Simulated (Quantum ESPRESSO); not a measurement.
# Magnetic state of RbFeF3 from several starts

Aim: find out which collinear order of RbFeF3 costs least.

Calculated with Quantum ESPRESSO 7.5; PBEsol; plane waves with GBRV 1.5 PBEsol potentials, no spin-orbit coupling.

**1. The starting structure**

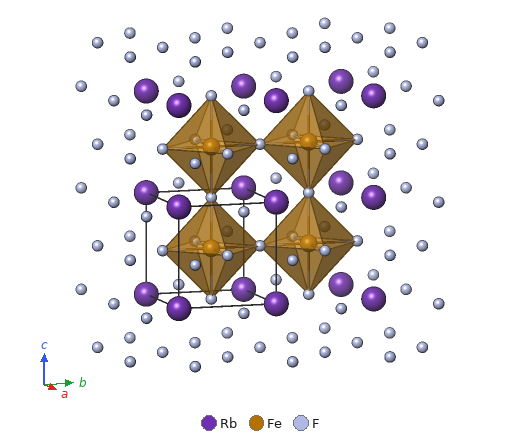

The starting structure, seen slightly off an axis (rubidium purple, iron orange, fluorine light blue). 1×2×2 cells are drawn. Some periodic images of atoms are drawn too.

Structure file:

```cif
data_structure
_symmetry_space_group_name_H-M 'P 1'
_symmetry_Int_Tables_number 1
_cell_length_a 4.2207
_cell_length_b 4.2207
_cell_length_c 4.2207
_cell_angle_alpha 90.000
_cell_angle_beta 90.000
_cell_angle_gamma 90.000
_cell_volume 75.19
loop_
_atom_site_label
_atom_site_type_symbol
_atom_site_fract_x
_atom_site_fract_y
_atom_site_fract_z
_atom_site_occupancy
Rb1 Rb 0.00000 0.00000 0.00000 1
Fe2 Fe 0.50000 0.50000 0.50000 1
F3 F 0.00000 0.50000 0.50000 1
F4 F 0.50000 0.00000 0.50000 1
F5 F 0.50000 0.50000 0.00000 1
```

The cell comes from Materials Project 2023-11-01, a database of computed structures, and need not be the stable phase.

**2. Run 1, typed as ferro +**

The signs are those of the starting moments on the seeded atoms, the atoms that are given a moment.

Input file pw.in:

```
&CONTROL
  calculation = 'scf'
  prefix = 'pwscf'
  outdir = './tmp'
  pseudo_dir = './pseudo'
  disk_io = 'nowf'
/
&SYSTEM
  ibrav = 0
  nat = 5
  ntyp = 3
  ecutwfc = 40
  ecutrho = 280
  nbnd = 34
  occupations = 'smearing'
  smearing = 'fd'
  degauss = 0.00367493
  nspin = 2
  starting_magnetization(1) = 0
  starting_magnetization(2) = 0.25
  starting_magnetization(3) = 0
/
&ELECTRONS
  conv_thr = 1d-08
  electron_maxstep = 150
  mixing_beta = 0.3
/
ATOMIC_SPECIES
Rb     85.4678 rb_pbesol_v1.uspp.F.UPF
Fe     55.8450 fe_pbesol_v1.5.uspp.F.UPF
F      18.9984 f_pbesol_v1.4.uspp.F.UPF
CELL_PARAMETERS angstrom
   4.2206950000    0.0000000000    0.0000000000
   0.0000000000    4.2206950000    0.0000000000
   0.0000000000    0.0000000000    4.2206950000
ATOMIC_POSITIONS crystal
Rb      0.0000000000    0.0000000000    0.0000000000
Fe      0.5000000000    0.5000000000    0.5000000000
F       0.0000000000    0.5000000000    0.5000000000
F       0.5000000000    0.0000000000    0.5000000000
F       0.5000000000    0.5000000000    0.0000000000
K_POINTS automatic
6 6 6 0 0 0
```

On the command line:

```console
$ OMP_NUM_THREADS=1 mpirun -n 4 pw.x -nk 4 -in pw.in > pw.out
```

What it wrote:

```text
Program PWSCF v.7.5 starts

     Message from routine setup:
     using ibrav=0 with symmetry is DISCOURAGED, use correct ibrav instead

     K-points division:     npool     =       4
     Subspace diagonalization in iterative solution of the eigenvalue problem:

     G-vector sticks info
     --------------------
     sticks:   dense  smooth     PW     G-vecs:    dense   smooth      PW
     Sum        1425     805    241                40243    17269    2945

     Using Slab Decomposition

     bravais-lattice index     =            0
     lattice parameter (alat)  =       7.9760  a.u.
     unit-cell volume          =     507.3977 (a.u.)^3
     number of atoms/cell      =            5
     number of atomic types    =            3
     number of electrons       =        46.00
     number of Kohn-Sham states=           34
     kinetic-energy cutoff     =      40.0000  Ry
     charge density cutoff     =     280.0000  Ry
     scf convergence threshold =      1.0E-08
     mixing beta               =       0.3000
     number of iterations used =            8  plain     mixing
     Exchange-correlation= SLA  PW   PSX  PSC
                           (   1   4  10   8   0   0   0)

     celldm(1)=   7.975958  celldm(2)=   0.000000  celldm(3)=   0.000000
     celldm(4)=   0.000000  celldm(5)=   0.000000  celldm(6)=   0.000000

     crystal axes: (cart. coord. in units of alat)
               a(1) = (   1.000000   0.000000   0.000000 )
               a(2) = (   0.000000   1.000000   0.000000 )
               a(3) = (   0.000000   0.000000   1.000000 )

     reciprocal axes: (cart. coord. in units 2 pi/alat)
               b(1) = (  1.000000  0.000000  0.000000 )
               b(2) = (  0.000000  1.000000  0.000000 )
               b(3) = (  0.000000  0.000000  1.000000 )

     PseudoPot. # 1 for Rb read from file:
     rb_pbesol_v1.uspp.F.UPF
     Pseudo is Ultrasoft + core correction, Zval =  9.0
     Generated by new atomic code, or converted to UPF format
     Using radial grid of  881 points,  6 beta functions with:
                l(1) =   0
                l(2) =   0
                l(3) =   1
                l(4) =   1
                l(5) =   2
                l(6) =   2
     Q(r) pseudized with  8 coefficients,  rinner =    1.900   1.900   1.900
                                                       1.900   1.900

     PseudoPot. # 2 for Fe read from file:
     fe_pbesol_v1.5.uspp.F.UPF
     Pseudo is Ultrasoft + core correction, Zval = 16.0
     Generated by new atomic code, or converted to UPF format
     Using radial grid of  861 points,  6 beta functions with:
                l(1) =   0
                l(2) =   0
                l(3) =   1
                l(4) =   1
                l(5) =   2
                l(6) =   2
     Q(r) pseudized with  8 coefficients,  rinner =    1.000   1.000   1.000
                                                       1.000   1.000

     PseudoPot. # 3 for F  read from file:
     f_pbesol_v1.4.uspp.F.UPF
     Pseudo is Ultrasoft, Zval =  7.0
     Generated by new atomic code, or converted to UPF format
     Using radial grid of  799 points,  4 beta functions with:
                l(1) =   0
                l(2) =   0
                l(3) =   1
                l(4) =   1
     Q(r) pseudized with  8 coefficients,  rinner =    0.950   0.950   0.950

     atomic species   valence    mass     pseudopotential
     Rb                9.00    85.46780     Rb( 1.00)
     Fe               16.00    55.84500     Fe( 1.00)
     F                 7.00    18.99840     F ( 1.00)

     Starting magnetic structure
     atomic species   magnetization
     Rb              0.000
     Fe              0.250
     F               0.000

     48 Sym. Ops., with inversion, found

   Cartesian axes

     site n.     atom                  positions (alat units)
         1        Rb     tau(   1) = (   0.0000000   0.0000000   0.0000000  )
         2        Fe     tau(   2) = (   0.5000000   0.5000000   0.5000000  )
         3        F      tau(   3) = (   0.0000000   0.5000000   0.5000000  )
         4        F      tau(   4) = (   0.5000000   0.0000000   0.5000000  )
         5        F      tau(   5) = (   0.5000000   0.5000000   0.0000000  )

     number of k points=    20  Fermi-Dirac smearing, width (Ry)=  0.0037
                       cart. coord. in units 2pi/alat
        k(    1) = (   0.0000000   0.0000000   0.0000000), wk =   0.0046296
        k(    2) = (   0.0000000   0.0000000   0.1666667), wk =   0.0277778
        k(    3) = (   0.0000000   0.0000000   0.3333333), wk =   0.0277778
        k(    4) = (   0.0000000   0.0000000  -0.5000000), wk =   0.0138889
        k(    5) = (   0.0000000   0.1666667   0.1666667), wk =   0.0555556
        [... 15 further k-points ...]

     Dense  grid:    40243 G-vectors     FFT dimensions: (  45,  45,  45)

     Smooth grid:    17269 G-vectors     FFT dimensions: (  36,  36,  36)

     Check: negative core charge=   -0.000019
     Generating pointlists ...
     new r_m :   0.2917 (alat units)  2.3264 (a.u.) for type    1
     new r_m :   0.2063 (alat units)  1.6450 (a.u.) for type    2
     new r_m :   0.2063 (alat units)  1.6450 (a.u.) for type    3

     Initial potential from superposition of free atoms

     starting charge      44.4942, renormalised to      46.0000

     negative rho (up, down):  3.595E-02 3.595E-02
     Starting wfcs are   35 randomized atomic wfcs

     Self-consistent Calculation

     iteration #  1     ecut=    40.00 Ry     beta= 0.30
     Davidson diagonalization with overlap
     ethr =  1.00E-02,  avg # of iterations =  4.1

     Threshold (ethr) on eigenvalues was too large:
     Diagonalizing with lowered threshold

     Davidson diagonalization with overlap
     ethr =  2.61E-04,  avg # of iterations =  2.7

     negative rho (up, down):  3.525E-02 3.526E-02

     total energy              =    -449.20860173 Ry
     estimated scf accuracy    <       0.12809147 Ry

     total magnetization       =     4.00 Bohr mag/cell
     absolute magnetization    =     4.00 Bohr mag/cell

     iteration #  2     ecut=    40.00 Ry     beta= 0.30
     Davidson diagonalization with overlap
     ethr =  2.78E-04,  avg # of iterations =  2.1

     negative rho (up, down):  3.485E-02 3.485E-02

     total energy              =    -449.20753964 Ry
     estimated scf accuracy    <       0.03776217 Ry

     total magnetization       =     4.00 Bohr mag/cell
     absolute magnetization    =     4.00 Bohr mag/cell

     iteration #  3     ecut=    40.00 Ry     beta= 0.30
     Davidson diagonalization with overlap
     ethr =  8.21E-05,  avg # of iterations =  3.0

     negative rho (up, down):  3.489E-02 3.488E-02

     total energy              =    -449.21161721 Ry
     estimated scf accuracy    <       0.00581264 Ry

     total magnetization       =     4.00 Bohr mag/cell
     absolute magnetization    =     4.01 Bohr mag/cell

     [... further iterations left out ...]

     iteration #  7     ecut=    40.00 Ry     beta= 0.30
     Davidson diagonalization with overlap
     ethr =  1.34E-08,  avg # of iterations =  2.0

     negative rho (up, down):  3.498E-02 3.498E-02

     total energy              =    -449.21257491 Ry
     estimated scf accuracy    <       0.00000180 Ry

     total magnetization       =     4.00 Bohr mag/cell
     absolute magnetization    =     4.02 Bohr mag/cell

     iteration #  8     ecut=    40.00 Ry     beta= 0.30
     Davidson diagonalization with overlap
     ethr =  3.92E-09,  avg # of iterations =  2.0

     negative rho (up, down):  3.498E-02 3.498E-02

     total energy              =    -449.21257584 Ry
     estimated scf accuracy    <       0.00000016 Ry

     total magnetization       =     4.00 Bohr mag/cell
     absolute magnetization    =     4.02 Bohr mag/cell

     iteration #  9     ecut=    40.00 Ry     beta= 0.30
     Davidson diagonalization with overlap
     ethr =  3.38E-10,  avg # of iterations =  2.1

     negative rho (up, down):  3.498E-02 3.498E-02

     total energy              =    -449.21257610 Ry
     estimated scf accuracy    <       0.00000004 Ry

     total magnetization       =     4.00 Bohr mag/cell
     absolute magnetization    =     4.02 Bohr mag/cell

     iteration # 10     ecut=    40.00 Ry     beta= 0.30
     Davidson diagonalization with overlap
     ethr =  9.47E-11,  avg # of iterations =  2.1

     negative rho (up, down):  3.498E-02 3.498E-02

     Magnetic moment per site  (integrated on atomic sphere of radius R)
     atom   1 (R=0.292)  charge=  7.3323  magn= -0.0015
     atom   2 (R=0.206)  charge= 13.4183  magn=  3.4483
     atom   3 (R=0.206)  charge=  6.6740  magn=  0.0858
     atom   4 (R=0.206)  charge=  6.6740  magn=  0.0858
     atom   5 (R=0.206)  charge=  6.6740  magn=  0.0858

     End of self-consistent calculation

     [... lines left out ...]
     the Fermi energy is     7.8922 ev

!    total energy              =    -449.21257630 Ry
     estimated scf accuracy    <          3.0E-09 Ry
     smearing contrib. (-TS)   =      -0.00279237 Ry
     internal energy E=F+TS    =    -449.20978393 Ry

     The total energy is F=E-TS. E is the sum of the following terms:
     one-electron contribution =    -285.31976928 Ry
     hartree contribution      =     164.07484298 Ry
     xc contribution           =     -69.67229648 Ry
     ewald contribution        =    -258.29256115 Ry

     total magnetization       =     4.00 Bohr mag/cell
     absolute magnetization    =     4.02 Bohr mag/cell

     convergence has been achieved in  10 iterations

=------------------------------------------------------------------------------=
   JOB DONE.
=------------------------------------------------------------------------------=
```

It took 12 s on 4 MPI ranks of Intel Xeon Platinum 8488C (Sapphire Rapids), shared host; peak memory 0.48 GiB; 48 s of CPU time.

Spin moment in the atom's sphere by atom:

```
atom  spin moment in the atom's sphere (μB)
 Rb1                                   0.00
 Fe2                                   3.45
  F3                                   0.09
  F4                                   0.09
  F5                                   0.09
```

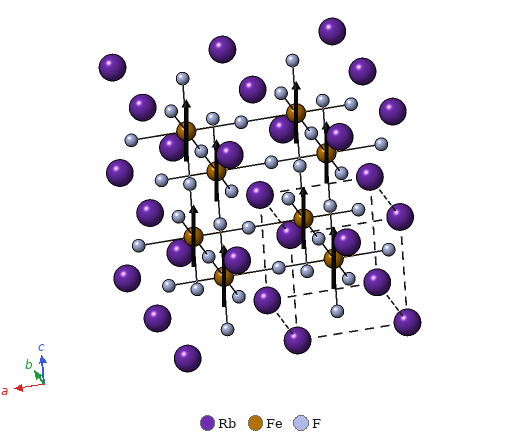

Spin moment in the atom's sphere as arrows, the longest 3.45 μB. Up and down stand for the sign. Arrows give size and sign along the axis of quantisation, drawn up and down the page. 2×2×2 cells are drawn. Some periodic images of atoms are drawn too.

Read from the output:

```
smearing term TS       : 0.03799 eV
magnetization          : 4 μB
absolute magnetization : 4.022 μB
final state            : ferromagnetic
```

(Continued in part 2 of 3.)

[Logs and program files are shortened in this print: banners, set-up blocks, solver, clock and traceback lines can be left out without a mark of their own.]

[Logs are printed without paths, hosts, clocks, repeated set-up lines and the standing remarks that a program may print on its own settings, such as how far it seeks lower states.]

[Hosts, paths, dates, database ids (printed as entryN), source tags and the programs' standing remarks are cut or masked in the printed files.]

[Where a cell is said to come from a database of computed structures, the database is the Materials Project.]
